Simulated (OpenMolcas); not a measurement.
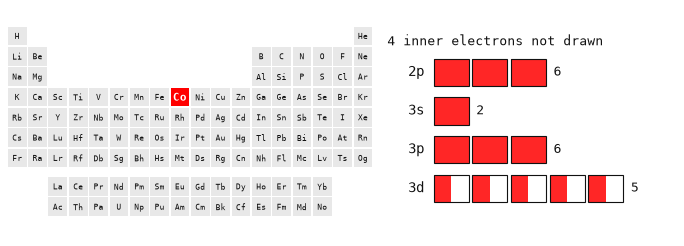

Left, the place of cobalt in the periodic table; right, the outer shells of the leading configuration of the lowest level: a box for each of the 2l + 1 orbitals, shaded by the share of the shell that is filled, with the electron count at the right.

## Co⁴⁺: multiconfigurational calculation (part 1 of 2)

- system: Co⁴⁺, among 6 point charges of −1 e at 1.65 Å, octahedron (Oh), whose field is part of the energies.
- method: state-averaged CASSCF, active space 5 electrons in the shell 3d, basis ANO-RCC-VDZP, DKH2 scalar Hamiltonian, spin-orbit coupling by RASSI with atomic mean-field integrals (OpenMolcas)

### Input file
```
&GATEWAY
Coord
1

Co 0.0 0.0 0.0
Basis=ANO-RCC-VDZP
Group=XYZ
NoMove
AngMom=0.0 0.0 0.0
AMFI
XField
3 Angstrom 0
1.650000 0.000000 0.000000 -1.000000
0.000000 1.650000 0.000000 -1.000000
0.000000 0.000000 1.650000 -1.000000
&SEWARD
&RASSCF
FileOrb=start.orb
Symmetry=1
Spin=6
nActEl=5 0 0
Inactive=3 6
Ras2=5 0
CIRoot=1 1 1
SDav=1
CIMx=300
Iter=120 100
PrWF=0.3
OrbListing=Nothing
MaxOrb=0
>>> COPY $Project.JobIph JOB001
&RASSCF
FileOrb=start.orb
Symmetry=1
Spin=4
nActEl=5 0 0
Inactive=3 6
Ras2=5 0
CIRoot=24 24 1
SDav=24
CIMx=300
Iter=120 100
PrWF=0.3
OrbListing=Nothing
MaxOrb=0
>>> COPY $Project.JobIph JOB002
&RASSCF
FileOrb=start.orb
Symmetry=1
Spin=2
nActEl=5 0 0
Inactive=3 6
Ras2=5 0
CIRoot=75 75 1
SDav=75
CIMx=300
Iter=120 100
PrWF=0.3
OrbListing=Nothing
MaxOrb=0
>>> COPY $Project.JobIph JOB003
&RASSI
NrOfJobIphs=3 1 24 75
1
1 2 3 4 5 6 7 8 9 10 11 12 13 14 15 16 17 18 19 20 21 22 23 24
1 2 3 4 5 6 7 8 9 10 11 12 13 14 15 16 17 18 19 20 21 22 23 24 25 26 27
28 29 30 31 32 33 34 35 36 37 38 39 40 41 42 43 44 45 46 47 48 49 50 51
52 53 54 55 56 57 58 59 60 61 62 63 64 65 66 67 68 69 70 71 72 73 74 75
IphNames
JOB001
JOB002
JOB003
EJob
SpinOrbit
DIPRint=1.0
SOCoupling=1000.0
Subsets=2
Property=9
'ANGMOM' 1 'ANGMOM' 2 'ANGMOM' 3 'MLTPL  1' 1 'MLTPL  1' 2 'MLTPL  1' 3
'AMFI' 1 'AMFI' 2 'AMFI' 3
SOProperty=3
'ANGMOM' 1 'ANGMOM' 2 'ANGMOM' 3
```

The file start.orb holds starting orbitals from an earlier step. A driver script formed the levels outside the program, from RASSI's spin-orbit matrix and the active-space energies, averaged over the components of each term or state.

Run as:
```bash
OMP_NUM_THREADS=1 MOLCAS_MEM=1689 MOLCAS_PROJECT=a pymolcas a.inp > a.log  # once for each step of the input, in one work folder
```

### Log (extracts)
```
--- SEWARD ---
Basis set label: CO.ANO-RCC...5S4P2D1F.

      Electronic valence basis set:
      ------------------
      Associated Effective Charge  27.000000 au
      Associated Actual Charge     27.000000 au
      Nuclear Model: Point charge

      Shell  nPrim  nBasis  Cartesian Spherical Contaminant
         s      21       5        X
         p      15       4        X
         d      10       2                 X
         f       6       1                 X
                  Relativistic Douglas-Kroll-Hess integrals:
                    - DKH order of Hamiltonian: 2
                    - DKH order of Properties : 0
                  Atomic mean-field integrals
--- RASSCF ---
Wave function specifications:
      -----------------------------

      Number of closed shell electrons          18
      Number of electrons in active shells       5
      Max number of holes in RAS1 space          0
      Max nr of electrons in RAS3 space          0
      Number of inactive orbitals                9
      Number of active orbitals                  5
      Number of secondary orbitals              20
      Spin quantum number                      2.5
      State symmetry                             1
Orbital specifications:
      -----------------------

      Symmetry species                           1   2
                                                ag  au
      Frozen orbitals                            0   0
      Inactive orbitals                          3   6
      Active orbitals                            5   0
      RAS1 orbitals                              0   0
      RAS2 orbitals                              5   0
      RAS3 orbitals                              0   0
      Secondary orbitals                         7  13
      Deleted orbitals                           0   0
      Number of basis functions                 15  19
      Number of CSFs                             1
      Number of root(s) required                 1
      Iter CI   SX   CI       RASSCF       Energy    max ROT     max BLB   max BLB  Level Ln srch  Step   QN
          iter iter root      energy       change     param      element    value   shift minimum  type update
 Nr of preliminary CI iterations:   1
      Total energies have been shifted. Add                -1000.00 au
        1   1    5    1  -394.97807918    0.00E+00  -2.25E-01*   6  12 2 -7.19E-01*  0.00   0.00    SX    NO
        2   1    5    1  -395.70362473   -7.26E-01*  2.83E-02    4  10 2  3.23E-01*  0.00   0.00    SX    NO
        3   1    5    1  -395.72898896   -2.54E-02* -2.60E-02    6  12 2 -5.69E-02*  0.00   0.00    SX    NO
        4   1    4    1  -395.73243504   -3.45E-03* -1.23E-02    4  10 2  4.18E-02*  0.00   0.00    SX    NO
        5   1    4    1  -395.73330057   -8.66E-04*  4.33E-03    6  12 2 -2.07E-02*  0.00   0.65    QN   YES
        6   1    4    1  -395.73365145   -3.51E-04* -1.41E-04    4  11 1  3.55E-04*  0.00   1.03    QN   YES
        7   1    3    1  -395.73365170   -2.53E-07* -2.24E-06    6  12 2  2.15E-05   0.00   1.00    QN   YES
        8   1    2    1  -395.73365170   -2.31E-10  -2.00E-07    6  12 2  2.30E-06   0.00   1.11    QN   YES
      Convergence after  8 iterations
        9   1    2    1  -395.73365170   -2.50E-12  -2.00E-07    3   9 1 -2.94E-08   0.00   1.11    QN   YES
      Natural orbitals and occupation numbers for root  1
      sym 1:   1.000000   1.000000   1.000000   1.000000   1.000000
::    RASSCF root number  1 Total energy:  -1395.73365170
--- RASSCF ---
Wave function specifications:
      -----------------------------

      Number of closed shell electrons          18
      Number of electrons in active shells       5
      Max number of holes in RAS1 space          0
      Max nr of electrons in RAS3 space          0
      Number of inactive orbitals                9
      Number of active orbitals                  5
      Number of secondary orbitals              20
      Spin quantum number                      1.5
      State symmetry                             1
Orbital specifications:
      -----------------------

      Symmetry species                           1   2
                                                ag  au
      Frozen orbitals                            0   0
      Inactive orbitals                          3   6
      Active orbitals                            5   0
      RAS1 orbitals                              0   0
      RAS2 orbitals                              5   0
      RAS3 orbitals                              0   0
      Secondary orbitals                         7  13
      Deleted orbitals                           0   0
      Number of basis functions                 15  19
      Number of CSFs                            24
      Number of root(s) required                24
      Iter CI   SX   CI       RASSCF       Energy    max ROT     max BLB   max BLB  Level Ln srch  Step   QN
          iter iter root      energy       change     param      element    value   shift minimum  type update
 Nr of preliminary CI iterations:   1
      Total energies have been shifted. Add                -1000.00 au
        1   1    3    0  -395.48855514    0.00E+00   1.43E-02    4  11 1 -2.53E-02*  0.00   0.00    SX    NO
        2   1    4    0  -395.48968260   -1.13E-03* -5.10E-03    4  10 2 -2.09E-02*  0.00   0.00    SX    NO
        3   1    4    0  -395.48985906   -1.76E-04*  2.97E-03    4  10 2  8.89E-03*  0.00   0.00    SX    NO
        4   1    4    0  -395.48990635   -4.73E-05*  1.54E-03    4  10 2 -4.94E-03*  0.00   0.00    SX    NO
        5   1    4    0  -395.48991969   -1.33E-05*  5.36E-04    4  10 2  2.60E-03*  0.00   0.65    QN   YES
        6   1    3    0  -395.48992488   -5.20E-06*  9.49E-07    4  10 2  3.88E-06   0.00   1.00    QN   YES
        7   1    2    0  -395.48992488   -1.41E-11   1.01E-08    4   7 2  7.86E-08   0.00   1.00    QN   YES
      Convergence after  7 iterations
        8   1    2    0  -395.48992488   -1.59E-12   1.01E-08    4   7 2  8.51E-09   0.00   1.00    QN   YES
      Natural orbitals and occupation numbers for root  1
      sym 1:   1.012879   1.027218   0.457519   0.962550   1.539834
      Natural orbitals and occupation numbers for root  2
      sym 1:   1.032786   1.534692   0.957228   0.462206   1.013088
      Natural orbitals and occupation numbers for root  3
      sym 1:   1.508351   1.010576   0.487405   1.063938   0.929730
::    RASSCF root number  1 Total energy:  -1395.54492869
::    RASSCF root number  2 Total energy:  -1395.54492869
::    RASSCF root number  3 Total energy:  -1395.54492869
::    RASSCF root number  4 Total energy:  -1395.54199513
::    RASSCF root number  5 Total energy:  -1395.54199513
::    RASSCF root number  6 Total energy:  -1395.54199513
::    RASSCF root number  7 Total energy:  -1395.54117156
::    RASSCF root number  8 Total energy:  -1395.54117156
::    RASSCF root number  9 Total energy:  -1395.54088441
::    RASSCF root number 10 Total energy:  -1395.50761544
::    RASSCF root number 11 Total energy:  -1395.50761544
::    RASSCF root number 12 Total energy:  -1395.50761544
::    RASSCF root number 13 Total energy:  -1395.49592404
::    RASSCF root number 14 Total energy:  -1395.49592404
::    RASSCF root number 15 Total energy:  -1395.49592404
::    RASSCF root number 16 Total energy:  -1395.49419765
::    RASSCF root number 17 Total energy:  -1395.49419765
::    RASSCF root number 18 Total energy:  -1395.41242239
::    RASSCF root number 19 Total energy:  -1395.41242239
::    RASSCF root number 20 Total energy:  -1395.41242239
::    RASSCF root number 21 Total energy:  -1395.40955671
::    RASSCF root number 22 Total energy:  -1395.40955671
::    RASSCF root number 23 Total energy:  -1395.40955671
::    RASSCF root number 24 Total energy:  -1395.40924714
--- RASSCF ---
Wave function specifications:
      -----------------------------

      Number of closed shell electrons          18
      Number of electrons in active shells       5
      Max number of holes in RAS1 space          0
      Max nr of electrons in RAS3 space          0
      Number of inactive orbitals                9
      Number of active orbitals                  5
      Number of secondary orbitals              20
      Spin quantum number                      0.5
      State symmetry                             1
Orbital specifications:
      -----------------------

      Symmetry species                           1   2
                                                ag  au
      Frozen orbitals                            0   0
      Inactive orbitals                          3   6
      Active orbitals                            5   0
      RAS1 orbitals                              0   0
      RAS2 orbitals                              5   0
      RAS3 orbitals                              0   0
      Secondary orbitals                         7  13
      Deleted orbitals                           0   0
      Number of basis functions                 15  19
      Number of CSFs                            75
      Number of root(s) required                75
      Iter CI   SX   CI       RASSCF       Energy    max ROT     max BLB   max BLB  Level Ln srch  Step   QN
          iter iter root      energy       change     param      element    value   shift minimum  type update
 Nr of preliminary CI iterations:   1
      Total energies have been shifted. Add                -1000.00 au
        1   1    3    0  -395.34451683    0.00E+00   7.98E-03    6  13 1 -1.53E-02*  0.00   0.00    SX    NO
        2   1    4    0  -395.34493151   -4.15E-04*  2.77E-03    4  10 2 -1.27E-02*  0.00   0.00    SX    NO
        3   1    4    0  -395.34499543   -6.39E-05* -1.62E-03    4  10 2  5.35E-03*  0.00   0.00    SX    NO
        4   1    4    0  -395.34501253   -1.71E-05*  8.38E-04    4  10 2 -2.98E-03*  0.00   0.00    SX    NO
        5   1    4    0  -395.34501732   -4.79E-06* -2.91E-04    4  10 2  1.56E-03*  0.00   0.65    QN   YES
        6   1    2    0  -395.34501918   -1.86E-06*  4.14E-07    6  13 1 -1.10E-06   0.00   1.00    QN   YES
        7   1    2    0  -395.34501918   -4.55E-13   1.45E-08    4   7 2  1.04E-07   0.00   0.40    QN   YES
      Convergence after  7 iterations
        8   1    2    0  -395.34501918    1.36E-12   1.45E-08    4  10 2 -1.06E-08   0.00   0.40    QN   YES
      Natural orbitals and occupation numbers for root  1
      sym 1:   1.007305   1.383735   1.390623   0.605307   0.613030
      Natural orbitals and occupation numbers for root  2
      sym 1:   1.362195   1.379182   0.632863   1.029065   0.596695
      Natural orbitals and occupation numbers for root  3
      sym 1:   1.386899   1.374135   0.621831   1.016150   0.600985
::    RASSCF root number  1 Total energy:  -1395.46388822
::    RASSCF root number  2 Total energy:  -1395.46388822
::    RASSCF root number  3 Total energy:  -1395.46388822
::    RASSCF root number  4 Total energy:  -1395.46244483
::    RASSCF root number  5 Total energy:  -1395.46155295
::    RASSCF root number  6 Total energy:  -1395.46155295
::    RASSCF root number  7 Total energy:  -1395.46155295
::    RASSCF root number  8 Total energy:  -1395.46110993
::    RASSCF root number  9 Total energy:  -1395.46110993
::    RASSCF root number 10 Total energy:  -1395.46110993
::    RASSCF root number 11 Total energy:  -1395.46043475
::    RASSCF root number 12 Total energy:  -1395.46043475
::    RASSCF root number 13 Total energy:  -1395.45920849
::    RASSCF root number 14 Total energy:  -1395.43109020
::    RASSCF root number 15 Total energy:  -1395.43109020
::    RASSCF root number 16 Total energy:  -1395.43109020
::    RASSCF root number 17 Total energy:  -1395.42469191
::    RASSCF root number 18 Total energy:  -1395.42469191
::    RASSCF root number 19 Total energy:  -1395.41713752
::    RASSCF root number 20 Total energy:  -1395.41713752
::    RASSCF root number 21 Total energy:  -1395.41713752
::    RASSCF root number 22 Total energy:  -1395.41485342
::    RASSCF root number 23 Total energy:  -1395.41154860
::    RASSCF root number 24 Total energy:  -1395.41154860
::    RASSCF root number 25 Total energy:  -1395.41154860
::    RASSCF root number 26 Total energy:  -1395.39835524
::    RASSCF root number 27 Total energy:  -1395.39835524
::    RASSCF root number 28 Total energy:  -1395.39835524
::    RASSCF root number 29 Total energy:  -1395.39676477
::    RASSCF root number 30 Total energy:  -1395.39676477
```

(Continued in part 2.) Outcome of the run: converged.

Cost: the OpenMolcas run behind this needed 28 s on one thread of Intel Xeon Platinum 8488C (Sapphire Rapids). The host was shared with other jobs, which can slow a run.
